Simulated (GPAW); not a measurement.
# Anisotropy of AlFe3

One collinear state of AlFe3 is converged, and its anisotropy computed from it.

Calculated with GPAW 26.7.0; PBE; plane waves with GPAW's PAW setups, scalar-relativistic.

### 1. The structure

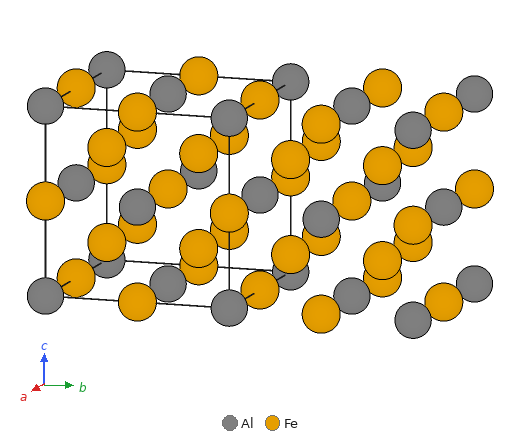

The cell as given, slightly off an axis (aluminium grey, iron orange). 1×2×1 cells are drawn. This picture shows the conventional cell, with its axes. Some periodic images of atoms are drawn too.

Structure file:

```cif
data_structure
_symmetry_space_group_name_H-M 'P 1'
_symmetry_Int_Tables_number 1
_cell_length_a 4.0830
_cell_length_b 4.0830
_cell_length_c 4.0830
_cell_angle_alpha 60.000
_cell_angle_beta 60.000
_cell_angle_gamma 60.000
_cell_volume 48.13
loop_
_atom_site_label
_atom_site_type_symbol
_atom_site_fract_x
_atom_site_fract_y
_atom_site_fract_z
_atom_site_occupancy
Al1 Al 0.00000 0.00000 0.00000 1
Fe2 Fe 0.50000 0.50000 0.50000 1
Fe3 Fe 0.25000 0.25000 0.25000 1
Fe4 Fe 0.75000 0.75000 0.75000 1
```

The cell comes from a database of computed structures and need not be the stable phase.

### 2. Ground-state run

All later steps read the density of this run.

order1.py reads:

```python
import json
import numpy as np
from ase import Atoms
from ase.parallel import paropen, parprint
from gpaw import GPAW

atoms = Atoms(['Al', 'Fe', 'Fe', 'Fe'],
    cell=[[0.0, 2.88714215, 2.88714215],
         [2.88714215, 0.0, 2.88714215],
         [2.88714215, 2.88714215, 0.0]],
    scaled_positions=[[0.0, 0.0, 0.0],
         [0.5, 0.5, 0.5],
         [0.25, 0.25, 0.25],
         [0.75, 0.75, 0.75]],
    pbc=True,
    magmoms=[0.0, 2.8, 2.8, 2.8])
atoms.calc = GPAW(mode={'name': 'pw', 'ecut': 550},
    xc='PBE',
    kpts={'size': (8, 8, 8), 'gamma': True},
    occupations={'name': 'fermi-dirac', 'width': 0.1},
    convergence={'density': 1e-05, 'energy': 1e-05},
    maxiter=200,
    symmetry={'tolerance': 1e-4},
    txt='order1.txt')
e = atoms.get_potential_energy(force_consistent=True)
res = {'free_energy': e, 'energy_sigma0': atoms.get_potential_energy(), 'fermi_energy': atoms.calc.get_fermi_level()}
res['moments'] = atoms.get_magnetic_moments().tolist()
res['total'] = atoms.get_magnetic_moment()
parprint('site moments (muB):', np.round(res['moments'], 3))
parprint(f"total moment: {res['total']:.3f} muB")
parprint(f'free energy: {e:.6f} eV')
atoms.calc.write('order1.gpw')
with paropen('results.json', 'w') as f:
    json.dump(res, f)
```

The run is started by

```sh
$ OMP_NUM_THREADS=1 mpirun -n 2 gpaw python order1.py > order1.log
```

Output:

```text
site moments (muB): [-0.076  2.387  1.962  1.962]
total moment: 6.082 muB
free energy: -31.628451 eV

--- order1.txt ---
Input parameters:
  mode=PW(ecut=550),
  convergence={'density': 1e-05, 'energy': 1e-05},
  kpts=MonkhorstPack(size=(8, 8, 8), gamma=True),
  maxiter=200,
  occupations=Occupations(name='fermi-dirac', width=0.1),
  symmetry=Symmetry(tolerance=0.0001),
  xc=XC(name='PBE')

Diagonalizing LCAO Hamiltonian
Converting LCAO to pw mode

                    Fe

                Fe

           Fe

       Al

Atoms  # Å, Bohr magnetons
|   | symbol |        x |        y |        z |    initial magnetic moments |
|---|--------|----------|----------|----------|-----------------------------|
| 0 |     Al | 0.000000 | 0.000000 | 0.000000 | ( 0.0000,  0.0000,  0.0000) |
| 1 |     Fe | 2.887142 | 2.887142 | 2.887142 | ( 0.0000,  0.0000,  2.8000) |
| 2 |     Fe | 1.443571 | 1.443571 | 1.443571 | ( 0.0000,  0.0000,  2.8000) |
| 3 |     Fe | 4.330713 | 4.330713 | 4.330713 | ( 0.0000,  0.0000,  2.8000) |

Unit cell  # Å
| periodic |        x |        y |        z |  lengths |    angles |
|----------|----------|----------|----------|----------|-----------|
|      yes | 0.000000 | 2.887142 | 2.887142 | 4.083036 | 60.000000 |
|      yes | 2.887142 | 0.000000 | 2.887142 | 4.083036 | 60.000000 |
|      yes | 2.887142 | 2.887142 | 0.000000 | 4.083036 | 60.000000 |

Number of symmetries: 48

BZ-sampling:
  Number of BZ points: 512
  Number of IBZ points: 29

  Monkhorst-Pack size: [8, 8, 8]
  Monkhorst-Pack shift: [0.0625, 0.0625, 0.0625]

Plane wave coefficients: 1424
Cutoff: 550.0 eV

Spin-components: 2 (collinear spins)
Bands:           26
Projectors:      23
Spin-degeneracy: 1
Datatype:        complex128

Parallelization:
  kpt:    2
  domain: 1
  band:   1

Density:
  Valence electrons: 27.0
  Components: 2
  Grid points: [24 24 24]
  Charge: 0.0  # |e|

Potential:
  Grid points: [24 24 24]

[... setups left out ...]
Reference energy: -110461.787065  # eV

eigensolver:
  PPCG
  Converge bands: occupied
  niter=2

density mixing:
  MSR1-Mixer
  Pratt-step length: 0.05
  Maximum mixing coefficient: 0.75
  Old densities: 10
  SVD Regularization: 0.005
  Good broyden scale: 1.0
  Trust region scale: 1.0
  Backstep threshold: 4.0
  History deletion threshold: 6.0
  Fourier metric: weight=20.0, sigma=0.015

occupation numbers:
  Fermi-Dirac:
    width: 0.1000  # eV

poisson solver:
  ecut: 4400.0  # eV

xc functional:
  name: PBE with 2 nearest neighbor stencil

convergence criteria:
- Maximum integral of absolute [dens]ity change: 1e-05 electrons / valence electron
- Maximum [total energy] change in last 3 cyles: 1e-05 eV / valence electron
- Maximum integral of absolute [eigenst]ate change: 4e-08 eV^2 / valence electron
maximum number of iterations: 200

SCF iterations
|iter     |      energy | eigst |  dens |  magmom |
|---------|-------------|-------|-------|---------|
|iter:   1|       0s |  -31.148413 | +0.45 |       |  +8.4218|
|iter:   2|       4s |  -31.187174 | -1.76 | -0.99 |  +8.3396|
|iter:   3|       8s |  -32.077667 | -1.69 | -1.02 |  +7.3802|
|iter:   4|      12s |  -32.062550 | -1.21 | -0.83 |  +7.5061|
|iter:   5|      17s |  -31.558902 | -1.93 | -0.90 |  +6.5903|
|iter:   6|      21s |  -31.546546 | -2.98 | -1.55 |  +6.5235|
|iter:   7|      25s |  -31.563116 | -3.40 | -1.73 |  +6.2893|
|iter:   8|      29s |  -31.564820 | -3.76 | -1.92 |  +6.0715|
|iter:   9|      33s |  -31.565957 | -4.57 | -2.26 |  +6.0535|
|iter:  10|      37s |  -31.566550 | -4.49 | -2.50 |  +6.0716|
|iter:  11|      41s |  -31.566571 | -6.14 | -3.24 |  +6.0769|
|iter:  12|      45s |  -31.566577c| -6.37 | -3.54 |  +6.0820|
|iter:  13|      48s |  -31.566579c| -7.71c| -4.79 |  +6.0822|
|iter:  14|      50s |  -31.566581c| -7.92c| -5.03c|  +6.0823|

Converged in 14 steps
Energy contributions relative to reference atoms: (reference = -110461.787065)

Energy contributions:
  Kinetic:          30.674995
  Coulomb:         -24.067056
  Zero:              0.182824
  External:          0.000000
  Xc:              -38.295474
  Entropy:          -0.123740
  Spinorbit:         0.000000
  ----------------------------
  Free energy:     -31.628451
  Extrapolated:    -31.566581

dipole moment: (-9.866454, -9.866454, -9.866454)  # |e|*Ang

Total magnetic moment: (0.000000, 0.000000, 6.082272)

Local magnetic moments
|        x |        y |         z |
|----------|----------|-----------|
| 0.000000 | 0.000000 | -0.075584 |  # Al   0
| 0.000000 | 0.000000 |  2.387150 |  # Fe   1
| 0.000000 | 0.000000 |  1.962065 |  # Fe   2
| 0.000000 | 0.000000 |  1.962065 |  # Fe   3

Fermi level: 9.529
Eigenvalues  # (at kpt = [0.000, 0.000, 0.000])
| band index |      eig [eV] | occ [0-1] |      eig [eV] | occ [0-1] |
|------------|---------------|-----------|---------------|-----------|
|          0 |        -0.042 |     1.000 |        -0.033 |     1.000 |
|        ... |               |           |               |           |
|          5 |         5.917 |     1.000 |         7.118 |     1.000 |
|          6 |         6.767 |     1.000 |         8.308 |     1.000 |
|          7 |         6.767 |     1.000 |         8.308 |     1.000 |
|          8 |         6.767 |     1.000 |         8.308 |     1.000 |
|          9 |         8.376 |     1.000 |        10.425 |     0.000 |
|         10 |         8.376 |     1.000 |        10.425 |     0.000 |
|         11 |         8.579 |     1.000 |        10.425 |     0.000 |
|         12 |         8.579 |     1.000 |        11.098 |     0.000 |
|         13 |         8.579 |     1.000 |        11.098 |     0.000 |
|         14 |         8.895 |     0.998 |        11.199 |     0.000 |
|         15 |         8.895 |     0.998 |        11.199 |     0.000 |
|         16 |        15.037 |     0.000 |        15.762 |     0.000 |
|         17 |        15.037 |     0.000 |        15.762 |     0.000 |
|         18 |        15.037 |     0.000 |        15.762 |     0.000 |
|         19 |        15.312 |     0.000 |        15.823 |     0.000 |
|        ... |               |           |               |           |
|         25 |        18.126 |     0.000 |        18.644 |     0.000 |

No gap
No difference between direct/indirect transitions
```

Run time: 61 s. Hardware: 2 MPI ranks of Arm Neoverse N1, shared host; peak memory 0.42 GiB; 2 min of CPU time.

Spin moment in the augmentation sphere by atom:

```tsv
atom	spin moment in the augmentation sphere (μB)
Al1	-0.08
Fe2	2.39
Fe3	1.96
Fe4	1.96
```

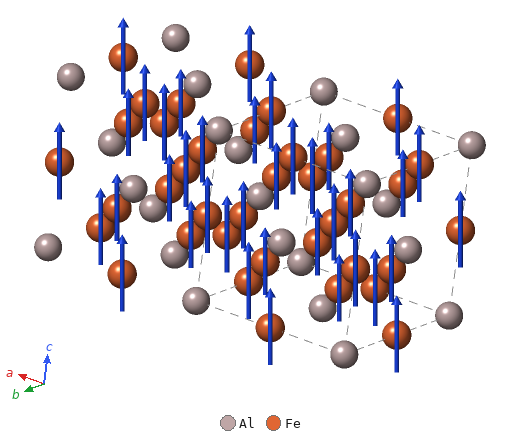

Spin moment in the augmentation sphere as arrows, the longest 2.39 μB. Up and down stand for the sign. Arrows give size and sign along the axis of quantisation, drawn up and down the page. 2×1×1 conventional cells are drawn. Some periodic images of atoms are drawn too.

Numbers from this step:

| Property | Result |
| --- | --- |
| magnetization | 6.082 μB |
| final state | ferromagnetic |

After 14 cycles the largest moment stands at 2.39 μB.

### 3. States for the response

The steps that follow sum over empty states, which the ground-state run does not converge; 29 states a spin are converged here at the frozen density and written with their wave functions.

It starts from the saved density of the lowest of the states tried.

nscf.py reads:

```python
from gpaw import GPAW

calc = GPAW('order1.gpw').fixed_density(
    kpts={'size': (10, 10, 10), 'gamma': True},
    nbands=33,
    convergence={'bands': 29, 'eigenstates': 1e-9},
    eigensolver='ppcg',
    parallel={'domain': 1},
    txt='nscf.txt')
calc.write('nscf.gpw', mode='all')
```

The run is started by

```sh
$ OMP_NUM_THREADS=1 mpirun -n 2 gpaw python nscf.py > nscf.log
```

Output:

```text
Input parameters:
  mode=PW(ecut=550),
  convergence={'bands': 29, 'eigenstates': 1e-09},
  eigensolver=PPCG(niter=2, min_niter=1, max_buffer_mem=209715200, blocksize=None, rr_modulo=5, include_cg=True, promote_inner_dtype=False, tolerances=None),
  gpts=array([24, 24, 24]),
  kpts=MonkhorstPack(size=(10, 10, 10), gamma=True),
  maxiter=200,
  nbands=33,
  occupations=Occupations(name='fermi-dirac', width=0.1),
  parallel={'domain': 1},
  symmetry=Symmetry(tolerance=0.0001),
  xc=XC(name='PBE')
```

Run time: 2.6 min. Hardware: 2 MPI ranks; peak memory 0.49 GiB; 5.1 min of CPU time.

### 4. Magnetocrystalline anisotropy

Spin–orbit coupling is added in the basis of the saved states for each direction of the moments. The change in the band energy is the anisotropy energy, with no new self-consistent run.

anisotropy.py reads:

```python
import json
import numpy as np
from ase.parallel import paropen, parprint
from gpaw import GPAW
from gpaw.spinorbit import soc_eigenstates

calc = GPAW('nscf.gpw')
angles = [[0.0, 0.0], [54.7356, 45.0], [90.0, 45.0]]  # theta, phi in degrees
res = {'rows': []}
for scale in [1.0]:
    e0 = None
    for theta, phi in angles:
        soc = soc_eigenstates(calc, n2=29, scale=scale, theta=theta, phi=phi)
        e = soc.calculate_band_energy()
        e0 = e if e0 is None else e0
        orbital = soc.get_orbital_magnetic_moments()
        res['rows'].append([scale, theta, phi, 1000 * (e - e0), orbital.tolist()])
        parprint(f'scale {scale} theta {theta:6.1f} phi {phi:6.1f}  dE = {1000 * (e - e0):9.4f} meV  |L| =', np.round(np.linalg.norm(orbital, axis=1), 4))
with paropen('results.json', 'w') as f:
    json.dump(res, f)
```

The run is started by

```sh
$ OMP_NUM_THREADS=1 mpirun -n 2 gpaw python anisotropy.py > anisotropy.log
```

Output:

```text
scale 1.0 theta    0.0 phi    0.0  dE =    0.0000 meV  |L| = [0.002  0.0564 0.0794 0.0794]
scale 1.0 theta   54.7 phi   45.0  dE =   -0.0018 meV  |L| = [0.002  0.0563 0.0794 0.0794]
scale 1.0 theta   90.0 phi   45.0  dE =   -0.0014 meV  |L| = [0.002  0.0563 0.0794 0.0794]
```

Run time: 18 s. Hardware: 2 MPI ranks; peak memory 0.74 GiB; 36 s of CPU time.

Directions, in the order of the table (indices of the conventional cell): [001]; [111]; [110].

Theta from the Cartesian z axis, phi from x; spin up lies along the direction. Anisotropy, by row:

```tsv
spin-orbit scale	theta (degrees)	phi (degrees)	band energy less the first direction's (meV a cell)	orbital moment of atom 2 along the direction (μB)	sum of orbital moments along the direction (μB a cell)
1	0	0	0	0.05635	0.2172
1	54.74	45	-0.001791	0.05634	0.2172
1	90	45	-0.00135	0.05634	0.2172
```

### 5. What came out

| Item | Value |
| --- | --- |
| state | ferromagnetic |
| largest site moment | 2.39 μB |
| spread of the directions' energies | 0.00179 meV a cell |

What this shows: About the ferromagnetic state the directions differ by 0.00179 meV a cell. No opposed order was compared. So small a difference was not tested against the mesh, and no easy axis is named.

[Logs and program files are shortened in this print: banners, set-up blocks, solver, clock and traceback lines can be left out without a mark of their own.]

[Logs are printed without paths, hosts, clocks, repeated set-up lines and the standing remarks that a program may print on its own settings, such as how far it seeks lower states.]

[Hosts, paths, dates, database ids (printed as entryN), source tags and the programs' standing remarks are cut or masked in the printed files.]

[Where a cell is said to come from a database of computed structures, the database is the Materials Project.]
